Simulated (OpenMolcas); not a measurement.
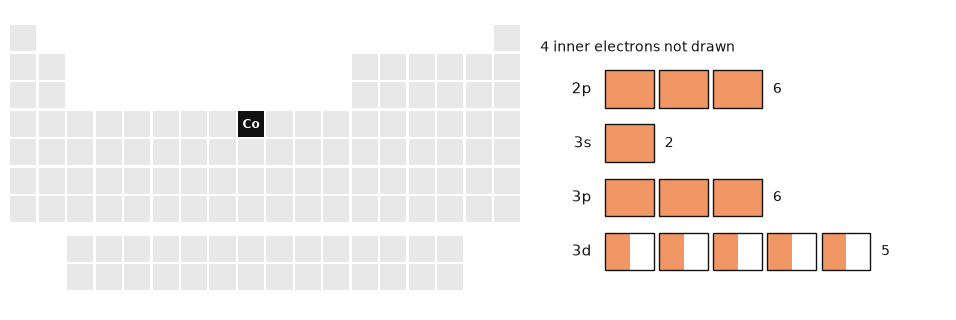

Figure 1. Left, the place of cobalt in the periodic table; right, the outer shells of the leading configuration of the lowest level: a box for each of the 2l + 1 orbitals, shaded by the share of the shell that is filled, with the electron count at the right.

# Multiconfigurational calculation: Co⁴⁺ (part 1 of 2)

- system: Co⁴⁺, among 6 point charges of −1.5 e at 1.83 Å, trigonal prism (D3h), axial distortion 0.99, whose field is part of the energies.
- method: state-averaged CASSCF, active space 5 electrons in the shell 3d, basis ANO-RCC-VDZP, DKH2 scalar Hamiltonian, spin-orbit coupling by RASSI with atomic mean-field integrals (OpenMolcas)

## Key numbers

- outcome: converged
- energy of the lowest spin-free term: −1398.44741 hartree
- energy of the lowest spin-orbit level: −1398.44764 hartree
- largest spread among components of a term: 0.0 cm⁻¹
- hardware: 1 thread of Intel Xeon (Granite Rapids), 64 GiB of memory available, shared host
- wall time: 23 s

## Notes

Without dynamic correlation the splittings between terms come out too large, often by 20 to 50 %. To bear in mind: point charges lack covalency, field too small at true ligand charges; small active space favours high spin, ground spin may be wrong.

## Input
```
&GATEWAY
Coord
1

Co 0.0 0.0 0.0
Basis=ANO-RCC-VDZP
Group=NoSym
NoMove
AngMom=0.0 0.0 0.0
AMFI
XField
6 Angstrom 0
1.372893 0.000000 1.209985 -1.500000
-0.686447 1.188961 1.209985 -1.500000
-0.686447 -1.188961 1.209985 -1.500000
1.372893 0.000000 -1.209985 -1.500000
-0.686447 1.188961 -1.209985 -1.500000
-0.686447 -1.188961 -1.209985 -1.500000
&SEWARD
&RASSCF
FileOrb=start.orb
Symmetry=1
Spin=6
nActEl=5 0 0
Inactive=9
Ras2=5
CIRoot=1 1 1
SDav=1
CIMx=300
Iter=120 100
PrWF=0.3
OrbListing=Nothing
MaxOrb=0
>>> COPY $Project.JobIph JOB001
&RASSCF
FileOrb=start.orb
Symmetry=1
Spin=4
nActEl=5 0 0
Inactive=9
Ras2=5
CIRoot=24 24 1
SDav=24
CIMx=300
Iter=120 100
PrWF=0.3
OrbListing=Nothing
MaxOrb=0
>>> COPY $Project.JobIph JOB002
&RASSCF
FileOrb=start.orb
Symmetry=1
Spin=2
nActEl=5 0 0
Inactive=9
Ras2=5
CIRoot=75 75 1
SDav=75
CIMx=300
Iter=120 100
PrWF=0.3
OrbListing=Nothing
MaxOrb=0
>>> COPY $Project.JobIph JOB003
&RASSI
NrOfJobIphs=3 1 24 75
1
1 2 3 4 5 6 7 8 9 10 11 12 13 14 15 16 17 18 19 20 21 22 23 24
1 2 3 4 5 6 7 8 9 10 11 12 13 14 15 16 17 18 19 20 21 22 23 24 25 26 27
28 29 30 31 32 33 34 35 36 37 38 39 40 41 42 43 44 45 46 47 48 49 50 51
52 53 54 55 56 57 58 59 60 61 62 63 64 65 66 67 68 69 70 71 72 73 74 75
IphNames
JOB001
JOB002
JOB003
EJob
SpinOrbit
DIPRint=1.0
SOCoupling=1000.0
Subsets=2
Property=9
'ANGMOM' 1 'ANGMOM' 2 'ANGMOM' 3 'MLTPL  1' 1 'MLTPL  1' 2 'MLTPL  1' 3
'AMFI' 1 'AMFI' 2 'AMFI' 3
SOProperty=3
'ANGMOM' 1 'ANGMOM' 2 'ANGMOM' 3
```

The file start.orb holds starting orbitals from an earlier step. A driver script formed the levels outside the program, from RASSI's spin-orbit matrix and the active-space energies, averaged over the components of each term or state.

Command:
```bash
OMP_NUM_THREADS=1 MOLCAS_MEM=1689 MOLCAS_PROJECT=a pymolcas a.inp > a.log  # once for each step of the input, in one work folder
```

## Output (extracts)
```
--- SEWARD ---
Basis set label: CO.ANO-RCC...5S4P2D1F.

      Electronic valence basis set:
      ------------------
      Associated Effective Charge  27.000000 au
      Associated Actual Charge     27.000000 au
      Nuclear Model: Point charge

      Shell  nPrim  nBasis  Cartesian Spherical Contaminant
         s      21       5        X
         p      15       4        X
         d      10       2                 X
         f       6       1                 X
                  Relativistic Douglas-Kroll-Hess integrals:
                    - DKH order of Hamiltonian: 2
                    - DKH order of Properties : 0
                  Atomic mean-field integrals
--- RASSCF ---
Wave function specifications:
      -----------------------------

      Number of closed shell electrons          18
      Number of electrons in active shells       5
      Max number of holes in RAS1 space          0
      Max nr of electrons in RAS3 space          0
      Number of inactive orbitals                9
      Number of active orbitals                  5
      Number of secondary orbitals              20
      Spin quantum number                      2.5
      State symmetry                             1
Orbital specifications:
      -----------------------

      Symmetry species                           1
                                                 a
      Frozen orbitals                            0
      Inactive orbitals                          9
      Active orbitals                            5
      RAS1 orbitals                              0
      RAS2 orbitals                              5
      RAS3 orbitals                              0
      Secondary orbitals                        20
      Deleted orbitals                           0
      Number of basis functions                 34
      Number of CSFs                             1
      Number of root(s) required                 1
      Iter CI   SX   CI       RASSCF       Energy    max ROT     max BLB   max BLB  Level Ln srch  Step   QN
          iter iter root      energy       change     param      element    value   shift minimum  type update
 Nr of preliminary CI iterations:   1
      Total energies have been shifted. Add                -1000.00 au
        1   1    7    1  -397.68566819    0.00E+00  -2.24E-01*   9  22 1 -7.33E-01*  0.00   0.00    SX    NO
        2   1    7    1  -398.41728507   -7.32E-01*  2.78E-02    8  21 1  3.25E-01*  0.06   0.00    SX    NO
        3   1    7    1  -398.44321409   -2.59E-02* -2.47E-02    9  22 1 -5.31E-02*  0.00   0.00    SX    NO
        4   1    6    1  -398.44630413   -3.09E-03* -1.17E-02    8  21 1  3.97E-02*  0.00   0.00    SX    NO
        5   1    6    1  -398.44708352   -7.79E-04*  4.14E-03    9  22 1 -1.98E-02*  0.00   0.65    QN   YES
        6   1    5    1  -398.44740545   -3.22E-04*  4.29E-04   14  27 1  3.42E-04*  0.00   1.03    QN   YES
        7   1    4    1  -398.44740568   -2.32E-07* -2.83E-04   12  16 1  2.23E-04*  0.00   0.75    QN   YES
        8   1    4    1  -398.44740574   -5.39E-08*  5.32E-05   12  16 1 -5.24E-05   0.00   0.80    QN   YES
        9   1    3    1  -398.44740574   -5.82E-09  -1.89E-06    9  22 1 -5.09E-06   0.00   0.95    QN   YES
      Convergence after  9 iterations
       10   1    3    1  -398.44740574   -5.39E-11  -1.89E-06    8  10 1 -1.18E-06   0.00   0.95    QN   YES
      Natural orbitals and occupation numbers for root  1
      sym 1:   1.000000   1.000000   1.000000   1.000000   1.000000
::    RASSCF root number  1 Total energy:  -1398.44740574
--- RASSCF ---
Wave function specifications:
      -----------------------------

      Number of closed shell electrons          18
      Number of electrons in active shells       5
      Max number of holes in RAS1 space          0
      Max nr of electrons in RAS3 space          0
      Number of inactive orbitals                9
      Number of active orbitals                  5
      Number of secondary orbitals              20
      Spin quantum number                      1.5
      State symmetry                             1
Orbital specifications:
      -----------------------

      Symmetry species                           1
                                                 a
      Frozen orbitals                            0
      Inactive orbitals                          9
      Active orbitals                            5
      RAS1 orbitals                              0
      RAS2 orbitals                              5
      RAS3 orbitals                              0
      Secondary orbitals                        20
      Deleted orbitals                           0
      Number of basis functions                 34
      Number of CSFs                            24
      Number of root(s) required                24
      Iter CI   SX   CI       RASSCF       Energy    max ROT     max BLB   max BLB  Level Ln srch  Step   QN
          iter iter root      energy       change     param      element    value   shift minimum  type update
 Nr of preliminary CI iterations:   1
      Total energies have been shifted. Add                -1000.00 au
        1   1    6    0  -398.20218347    0.00E+00  -1.43E-02   12  25 1 -2.53E-02*  0.00   0.00    SX    NO
        2   1    6    0  -398.20331240   -1.13E-03* -5.17E-03    9  22 1 -2.09E-02*  0.00   0.00    SX    NO
        3   1    6    0  -398.20349041   -1.78E-04*  3.01E-03    9  22 1  8.98E-03*  0.00   0.00    SX    NO
        4   1    5    0  -398.20353849   -4.81E-05* -1.58E-03    9  22 1 -5.00E-03*  0.00   0.00    SX    NO
        5   1    5    0  -398.20355218   -1.37E-05* -5.48E-04    9  22 1  2.64E-03*  0.00   0.65    QN   YES
        6   1    3    0  -398.20355757   -5.39E-06* -7.07E-06    7  21 1  4.21E-06   0.00   1.00    QN   YES
        7   1    3    0  -398.20355757   -2.71E-11  -3.13E-06   12  16 1 -2.67E-06   0.00   0.70    QN   YES
      Convergence after  7 iterations
        8   1    3    0  -398.20355757   -7.50E-12  -3.13E-06    9  22 1 -2.81E-07   0.00   0.70    QN   YES
      Natural orbitals and occupation numbers for root  1
      sym 1:   1.136009   0.863991   1.000000   0.863990   1.136010
      Natural orbitals and occupation numbers for root  2
      sym 1:   1.136020   0.863981   1.000000   0.863980   1.136019
      Natural orbitals and occupation numbers for root  3
      sym 1:   1.070963   0.929037   1.372264   0.636947   0.990789
::    RASSCF root number  1 Total energy:  -1398.25736719
::    RASSCF root number  2 Total energy:  -1398.25736351
::    RASSCF root number  3 Total energy:  -1398.25623168
::    RASSCF root number  4 Total energy:  -1398.25623168
::    RASSCF root number  5 Total energy:  -1398.25584787
::    RASSCF root number  6 Total energy:  -1398.25584787
::    RASSCF root number  7 Total energy:  -1398.25521713
::    RASSCF root number  8 Total energy:  -1398.25521713
::    RASSCF root number  9 Total energy:  -1398.25440522
::    RASSCF root number 10 Total energy:  -1398.22787416
::    RASSCF root number 11 Total energy:  -1398.22787415
::    RASSCF root number 12 Total energy:  -1398.22571662
::    RASSCF root number 13 Total energy:  -1398.20968020
::    RASSCF root number 14 Total energy:  -1398.20857868
::    RASSCF root number 15 Total energy:  -1398.20857868
::    RASSCF root number 16 Total energy:  -1398.20579915
::    RASSCF root number 17 Total energy:  -1398.20579915
::    RASSCF root number 18 Total energy:  -1398.12410527
::    RASSCF root number 19 Total energy:  -1398.12410527
::    RASSCF root number 20 Total energy:  -1398.12388455
::    RASSCF root number 21 Total energy:  -1398.12252029
::    RASSCF root number 22 Total energy:  -1398.12251483
::    RASSCF root number 23 Total energy:  -1398.12231073
::    RASSCF root number 24 Total energy:  -1398.12231073
--- RASSCF ---
Wave function specifications:
      -----------------------------

      Number of closed shell electrons          18
      Number of electrons in active shells       5
      Max number of holes in RAS1 space          0
      Max nr of electrons in RAS3 space          0
      Number of inactive orbitals                9
      Number of active orbitals                  5
      Number of secondary orbitals              20
      Spin quantum number                      0.5
      State symmetry                             1
Orbital specifications:
      -----------------------

      Symmetry species                           1
                                                 a
      Frozen orbitals                            0
      Inactive orbitals                          9
      Active orbitals                            5
      RAS1 orbitals                              0
      RAS2 orbitals                              5
      RAS3 orbitals                              0
      Secondary orbitals                        20
      Deleted orbitals                           0
      Number of basis functions                 34
      Number of CSFs                            75
      Number of root(s) required                75
      Iter CI   SX   CI       RASSCF       Energy    max ROT     max BLB   max BLB  Level Ln srch  Step   QN
          iter iter root      energy       change     param      element    value   shift minimum  type update
 Nr of preliminary CI iterations:   1
      Total energies have been shifted. Add                -1000.00 au
        1   1    6    0  -398.05807953    0.00E+00  -8.18E-03   11  24 1 -1.53E-02*  0.00   0.00    SX    NO
        2   1    6    0  -398.05849509   -4.16E-04* -2.96E-03    9  22 1 -1.28E-02*  0.00   0.00    SX    NO
        3   1    6    0  -398.05855956   -6.45E-05* -1.73E-03    9  22 1  5.40E-03*  0.00   0.00    SX    NO
        4   1    5    0  -398.05857694   -1.74E-05* -8.99E-04    9  22 1 -3.02E-03*  0.00   0.00    SX    NO
        5   1    5    0  -398.05858185   -4.91E-06* -3.13E-04    9  22 1  1.59E-03*  0.00   0.65    QN   YES
        6   1    3    0  -398.05858377   -1.92E-06*  1.22E-06   11  24 1 -1.14E-06   0.00   1.00    QN   YES
        7   1    2    0  -398.05858377   -2.27E-12  -5.75E-07   12  16 1 -3.86E-07   0.00   0.75    QN   YES
      Convergence after  7 iterations
        8   1    2    0  -398.05858377    1.82E-12  -5.75E-07   12  16 1  9.83E-08   0.00   0.75    QN   YES
      Natural orbitals and occupation numbers for root  1
      sym 1:   1.258463   0.737934   1.270907   0.737628   0.995067
      Natural orbitals and occupation numbers for root  2
      sym 1:   1.258462   0.995067   0.737628   0.737934   1.270909
      Natural orbitals and occupation numbers for root  3
      sym 1:   1.096057   0.823993   1.159901   0.823992   1.096056
::    RASSCF root number  1 Total energy:  -1398.17576620
::    RASSCF root number  2 Total energy:  -1398.17576620
::    RASSCF root number  3 Total energy:  -1398.17532558
::    RASSCF root number  4 Total energy:  -1398.17531068
::    RASSCF root number  5 Total energy:  -1398.17456521
::    RASSCF root number  6 Total energy:  -1398.17456520
::    RASSCF root number  7 Total energy:  -1398.17388369
::    RASSCF root number  8 Total energy:  -1398.17374138
::    RASSCF root number  9 Total energy:  -1398.17374138
::    RASSCF root number 10 Total energy:  -1398.17362460
::    RASSCF root number 11 Total energy:  -1398.17362460
::    RASSCF root number 12 Total energy:  -1398.17307186
::    RASSCF root number 13 Total energy:  -1398.17307186
::    RASSCF root number 14 Total energy:  -1398.14263191
::    RASSCF root number 15 Total energy:  -1398.14263191
::    RASSCF root number 16 Total energy:  -1398.13819843
::    RASSCF root number 17 Total energy:  -1398.13819842
::    RASSCF root number 18 Total energy:  -1398.13550398
::    RASSCF root number 19 Total energy:  -1398.13359669
::    RASSCF root number 20 Total energy:  -1398.13357319
::    RASSCF root number 21 Total energy:  -1398.13090346
::    RASSCF root number 22 Total energy:  -1398.13034547
::    RASSCF root number 23 Total energy:  -1398.13034547
::    RASSCF root number 24 Total energy:  -1398.12525854
::    RASSCF root number 25 Total energy:  -1398.12525854
::    RASSCF root number 26 Total energy:  -1398.11611104
::    RASSCF root number 27 Total energy:  -1398.11610123
::    RASSCF root number 28 Total energy:  -1398.11607864
::    RASSCF root number 29 Total energy:  -1398.11607864
::    RASSCF root number 30 Total energy:  -1398.11433233
```

(Continued in part 2.)
